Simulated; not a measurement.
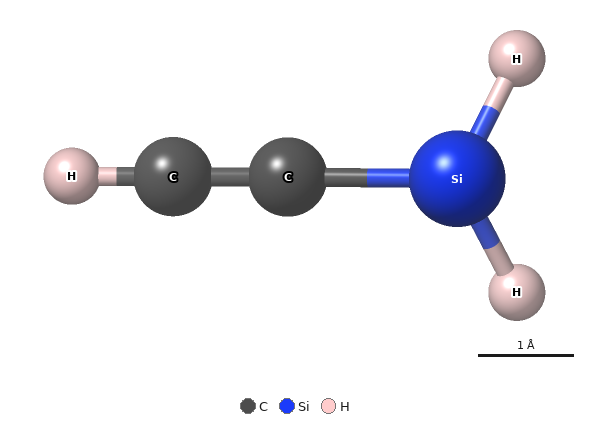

Fig. 1: The input geometry (ball-and-stick view, seen on its broad side).

## Single-point calculation of C2H3Si

The run: single-point calculation of C2H3Si, multiplicity 2. Method and program: UKS PBE-D4/def2-TZVPP.

The geometry comes from this level: PBE0-D4/def2-TZVP.

### Log
```
Functional definition: PBE
  name "PBE"
  cite "Perdew, Burke & Ernzerhof, Phys. Rev. Lett. 77, 3865 (1996) doi:10.1103/PhysRevLett.77.3865"
  parent pbe
  parameter kappa = 0.804
  parameter beta = 0.06672455060314922
  exchange = pbe_x(kappa = kappa, mu = beta*pi^2/3)
  correlation = pbe_c(beta = beta)
825 factors; their error is unknown
mean field evaluation 1: about -9979.9851 eV, gradient 4.5e1 eV
mean field evaluation 2: about -9894.7016 eV, gradient 1.1e2 eV
mean field evaluation 4: about -9985.4607 eV, gradient 3.3e1 eV
mean field evaluation 8: about -9991.2793 eV, gradient 2.3e-1 eV
mean field evaluation 16: about -9991.2576 eV, gradient 5.5e-4 eV
mean field -9991.25764733 eV, -367.1719462218 hartree, gradient 2.6e-5 eV, S^2 0.754452; 0 other end points of the search recorded, 0 dependent functions left out
reference -9991.25768550 eV, -367.1719476245 hartree; 15, 14 occupied and 131, 132 virtual orbitals, 825 factors
Total energy: -9991.35979420 eV, -367.1757000499 hartree
```

The run was set up as follows.

### Input
```yaml
crystal:
  periodic: [false, false, false]
  atoms:
    - {symbol: C, position_ang: [1.179479, -0.216619, 1.123070]}
    - {symbol: C, position_ang: [0.392471, -0.083443, 0.213533]}
    - {symbol: Si, position_ang: [-0.672041, 0.037305, -1.237093]}
    - {symbol: H, position_ang: [-1.932608, -0.721702, -1.047694]}
    - {symbol: H, position_ang: [-0.913818, 1.451473, -1.614800]}
    - {symbol: H, position_ang: [1.863484, -0.326721, 1.933259]}
basis:
  gaussian: {orbitals: def2-TZVPP}
magnetization: {spin_polarized: true, initial_magnetization: 1}
hamiltonian: {xc: pbe, dispersion: d4}
```

Command:
```bash
dft run in.yaml --threads 2 --pin off --events-out ev --progress --plain --max-ram 4352MiB
```

### Key numbers

```csv
quantity,value
outcome,converged
total energy,−9991.3598 eV
mean-field energy,−9991.2577 eV
dispersion energy,−0.1021 eV
⟨S²⟩,0.754
SCF solution under orbital rotations,stable
hardware,"2 threads of Arm Neoverse V1, 23 GiB of memory available, shared host"
wall time,2.3 s (CPU time 4.3 s)
peak memory,0.23 GiB
```
